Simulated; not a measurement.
# The vacancy V_O in SiO2 (P3_221) at charge 0, part 2 of 2

Aim: the structure, spin and electronic states of V_O in SiO2 (P3_221) with charge 0. The model is a cell of 72 host atoms with 1 O taken out.

Plane-wave PAW DFT, PBEsol; relaxation and single points of a defect supercell.

So far. Step 2 (Relaxation, PBEsol): Among the atoms that came to bonding distance: Si10–Si20 2.44 Å (from 3.08).

## (3) Levels and charges at this geometry

Level of this step: plane-wave PAW DFT, PBEsol; single point of a neutral defect supercell on the structure relaxed with PBEsol.

The relaxed structure is kept and the sampling changed to a 2×2×2 shifted mesh. This run also reports how far each state near the gap is spread.

The sampling is now a 2×2×2 shifted mesh.

The input, q0.point/input.yaml:

```yaml
crystal:
  checkpoint: "../q0.relax.run"
  host: checkpoint
basis:
  ecutwfc: 420
  xc_grid: 2
hamiltonian:
  xc: pbesol
kpoints:
  mp_grid: { grid: [2, 2, 2], shift: [0.5, 0.5, 0.5] }
scf:
  occupations: { method: fermi_dirac, width: 0.01 }
  max_iter: 80
output:
  forces: true
  eigenvalues: true
  charged_corrections:
    epsilon: [2.49, 2.49, 2.52]
    static_epsilon: [4.62, 4.62, 4.85]
    defect_position: [0.293451, 0.427731, 0.440576]
  eigenstates: { localisation: true }
  populations: true
  band_densities: [{ bands: [v1, v1] }, { bands: [c1, c1] }]
  write_density: true
  write_potential: true
  volumetric_format: npy
checkpoint:
  read: "../q0.relax.run"
  write: "../q0.point.run"
  compress: false
  write_wavefunctions: false
  write_every: 100000
```

Launch:

```
> dft run input.yaml --threads 8 --pin off --max-ram 22609MiB --backend cpu --events-out ev --progress --plain --runs-dir out
```

Numbers of over 12 decimals in the logs are rounded to 6 here.

The log of the run:

```text
[...]
crystal.checkpoint: the structure is that of <dir>, a `relax` run, at its step 8: its result, under pbesol at a charge of 0 e; 71 atoms read, 0 with a starting moment; crystal.structure_sha256 for this input is
[...]
Crystal: 71 atoms, lattice volume = 922.944 Å³
Basis set: ecut = 420 eV, 18049 PW (Γ), exchange–correlation on 144×144×150 points (8 copies of the dense FFT grid, shifted against one another)
Bands: 260, of which v1, the nominal top of the filled ones, is band 189 counted from 1 (188 counted from 0)
Symmetry: 1 space group operations
[...]
k-points: 4 of 8 (time reversal used)
[...]
Stability of the state it starts from, as read at its close in the unpolarized treatment: not read negative (Ritz values of 1 − χ₀K, real part plus size of imaginary part, from 1.0 to 1.3, by its mixing steps under no symmetry)
[...]
iter 1 solved again at ethr=4.03e-7 eV; its pass at ethr=3.10e-3 eV (dr2=1.52e-3 eV) is discarded
[...]
SCF iter   4: F=-41355.121170 eV  HF=-41355.121170 eV  |F-HF|=2.81e-8  |Δ(HF+E_count)|=   1.08e-7  Δρ=2.52e-6  dr2=5.36e-8  ethr=2.65e-11  ⟨swp⟩=9.0  Hψ=7124  notcnv=0
SCF 1 converged in 4 iterations: F = -41355.121170 eV  dr2 = 5.36e-8
[...]
SCF converged after 4 iterations
Free energy (F): -41355.121170 eV
[...]
Internal energy: -41355.121170 eV  (E = F + TS)
E sigma→0 (E₀):  -41355.121170 eV
Fermi energy:    5.501504 eV
[...]
--- Forces (eV/Å), atoms counted from 1 ---
  atom   1  Si    -0.00182287    -0.00303667     0.00319514
  atom   2  Si    -0.00161741    -0.00080455    -0.00131636
  [... 1 atom left out ...]
  atom   4  O     -0.00582446     0.00365545    -0.00047178
  [... 1 atom left out ...]
  atom   6  O     -0.00492716     0.00066280     0.00617695
  [... 3 atoms left out ...]
  atom  10  Si    -0.00036355    -0.00138394    -0.00087203
  [... 3 atoms left out ...]
  atom  14  O      0.00211315    -0.00156496    -0.00358820
  [... 1 atom left out ...]
  atom  16  O     -0.00128881     0.00261584    -0.00152014
  [... 3 atoms left out ...]
  atom  20  Si    -0.00089900     0.00011934    -0.00087130
  [... 3 atoms left out ...]
  atom  24  O      0.00044253    -0.00110770     0.00300964
  [... 1 atom left out ...]
  atom  26  O      0.00867318     0.00337921    -0.00018292
  [... 1 atom left out ...]
  atom  28  Si    -0.00066748     0.00067341     0.00285302
  [... 6 atoms left out ...]
  atom  35  O      0.00789162     0.00096466     0.00132173
  [... 36 atoms left out ...]
  max |Σ_I F_I| component: 1.11e-4 eV/Å
--- Band table (eV) ---
[...]
[... further k-points left out ...]
--- Löwdin populations: 71 sites ---
  site symbol       q [e]
     0     Si      2.2401
     1     Si      2.2351
  [... 1 atom left out ...]
     3      O      6.7677
  [... 1 atom left out ...]
     5      O      6.7698
  [... 3 atoms left out ...]
     9     Si      2.6497
  [... 3 atoms left out ...]
    13      O      6.7668
  [... 1 atom left out ...]
    15      O      6.7645
  [... 3 atoms left out ...]
    19     Si      2.6324
  [... 3 atoms left out ...]
    23      O      6.7687
  [... 1 atom left out ...]
    25      O      6.7628
  [... 1 atom left out ...]
    27     Si      2.2373
  [... 6 atoms left out ...]
    34      O      6.7745
  [... 36 atoms left out ...]
  spilling = 0.013747 (of n_electrons = 378.000000)
--- Band densities, each state counted as filled ---
  window                                       electrons  max residual (eV)  cut levels
  bands: [v1, v1]                               2.000000             2.9e-9           0
  bands: [c1, c1]                               2.000000             8.5e-5           0
```

The job ended after 69 s (8 threads of Arm Neoverse V2, shared host; peak memory 4.2 GiB; 6.1 min of CPU time).

Under PBEsol at a 2×2×2 shifted mesh the largest force component on this structure is 0.01 eV/Å.

From eigenstates.tsv, first k-point; energies on the run's zero. The participation number counts the atoms that a state is spread over, of 71; bands count from 0.

```csv
spin,band,energy (eV),occupation,participation,largest share on,share
both,183,2.072,2.00,37.3,O59,0.05
both,184,2.112,2.00,28.5,O52,0.08
both,185,2.139,2.00,30.8,O34,0.06
both,186,2.161,2.00,36.6,O44,0.05
both,187,2.180,2.00,25.7,O16,0.10
both,188,2.661,2.00,8.7,Si10,0.20
both,189,8.599,0.00,37.6,Si20,0.09
both,190,8.857,0.00,10.6,Si20,0.20
both,191,9.140,0.00,30.8,Si20,0.10
both,192,9.213,0.00,17.3,Si10,0.16
both,193,9.598,0.00,47.3,Si10,0.05
```

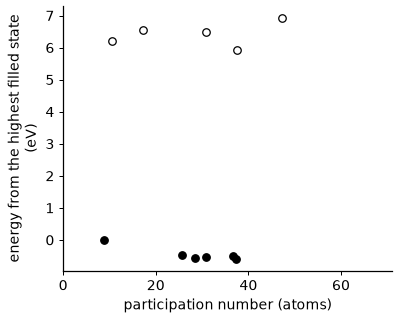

States next to the filling edge at the first k-point: energy against spread. Filled marks are occupied, open marks empty.

Under PBEsol at the first k-point of a 2×2×2 shifted mesh, the highest filled state is spread over 9 of 71 atoms, and the lowest empty one, 5.94 eV above it, is spread over 38 of 71 atoms.

Valence electrons by atom (Löwdin), nearest atoms first, with the excess over far atoms of the same element, which can also hold differences between inequivalent host sites (the log counts sites from 0):

```csv
atom,distance from the centre (Å),electrons,excess
Si20,1.25,2.632,0.399
Si10,1.42,2.650,0.416
O24,2.14,6.769,-0.005
O16,2.41,6.764,-0.009
O26,2.45,6.763,-0.011
O14,2.46,6.767,-0.007
O4,2.56,6.768,-0.006
O6,2.71,6.770,-0.004
```

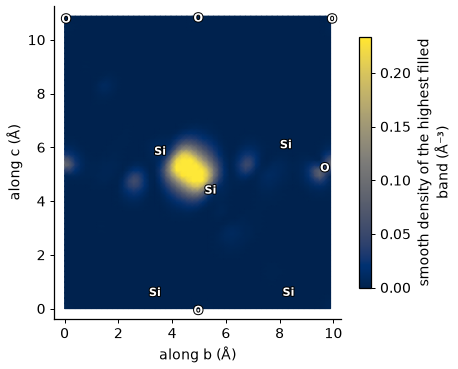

Smooth density of the highest filled band in the bc plane at fractional x = 0.294, through the centre, with atoms of Si and O within 0.45 Å of it.

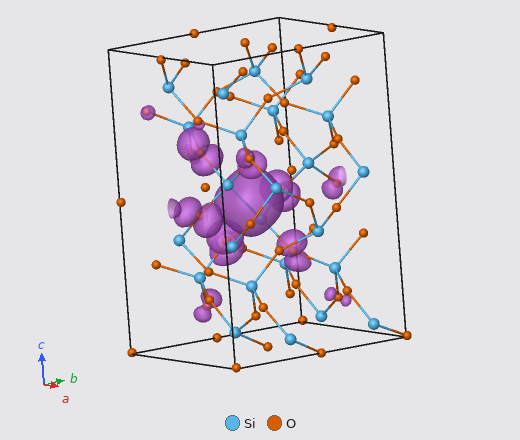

Surface of smooth density of the highest filled band = 0.025 Å⁻³, which holds about 70 % of the integral of its size. Bonds to atoms that aren't drawn are left out.

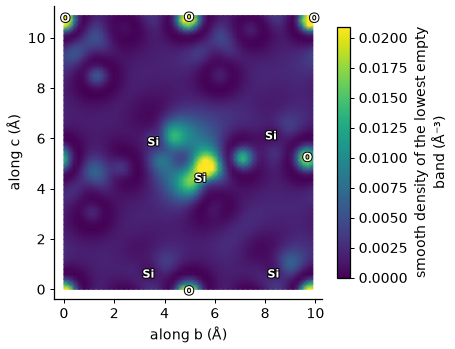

Smooth density of the lowest empty band in the bc plane at fractional x = 0.294, through the centre, with atoms of Si and O within 0.45 Å of it.

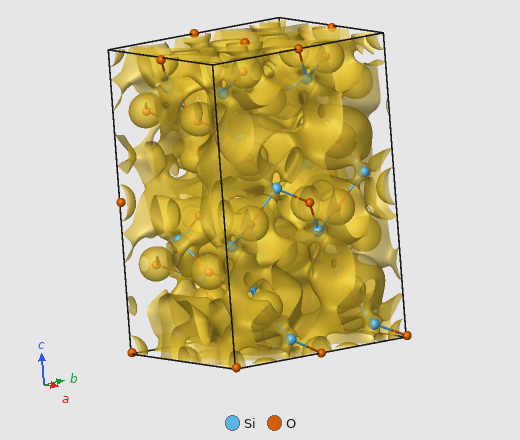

Surface of smooth density of the lowest empty band = 0.0018 Å⁻³, which holds about 70 % of the integral of its size. Bonds to atoms that aren't drawn are left out.

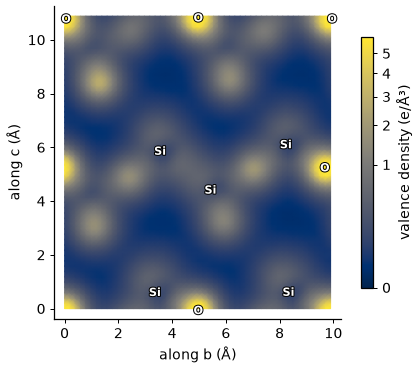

Valence density in the bc plane at fractional x = 0.294, through the centre, with atoms of Si and O within 0.45 Å of it. It is the smooth field of the valence electrons, not physical close to the nuclei. The colour scale is stretched toward low values.

From the caveats of place-levels on the PBEsol run of this state at a 2×2×2 shifted mesh, each cut to its opening words:

- charge 0: its displacements don't fall off away from the defect: farther atoms stand 0.055 Å off the host's places

## (4) Results

| Property | Result |
| --- | --- |
| charge | 0 |
| total moment | none, the run has no spin polarisation |
| energy gained in the first finished relaxation of this state as set up | 3.49 eV, from the randomly displaced start |
| largest displacement from the ideal sites | 0.56 Å |
| atoms nearest to the centre | Si 1.25, Si 1.42, O 2.14, O 2.41, O 2.45, O 2.46 Å |
| highest filled state at the first k-point | spread over 9 of 71 atoms |
| lowest empty state at the first k-point | 5.94 eV above it, spread over 38 of 71 atoms |

What this shows: At charge 0 the cell relaxes by 3.49 eV from its start (a figure that depends in part on that start) in its first finished relaxation; after the last one (PBEsol) atoms stand up to 0.56 Å from the ideal sites; at the first k-point the highest filled state is spread over 9 of 71 atoms and the lowest empty one lies 5.94 eV above it. place-levels (PBEsol) holds charge 0 at 0 μB, and puts (+1/0) at 0.42 eV (no change of the lowest state) and (0/−1) at 6.23 eV above the valence top, with a gap of 5.72 eV. The energy fell by 3.487 eV from the randomly displaced start; against the sites as typed, O24 ends farthest off, by 0.56 Å, once the mean shift is taken out. Limits: PBEsol makes the gap too small and tends to spread out bound carriers.

[Logs are printed without paths, hosts, clocks, repeated set-up lines and the standing remarks that a program may print on its own settings, such as how far it seeks lower states.]

[Hosts, paths, dates, database ids (printed as entryN), source tags and the programs' standing remarks are cut or masked in the printed files.]

[A defect's name tells the site on which it was built; relaxed atoms can leave that site.]

[For some hosts the program warned that the k-mesh of the response run may be too coarse for force constants and the static dielectric constant; such warnings are not shown here.]
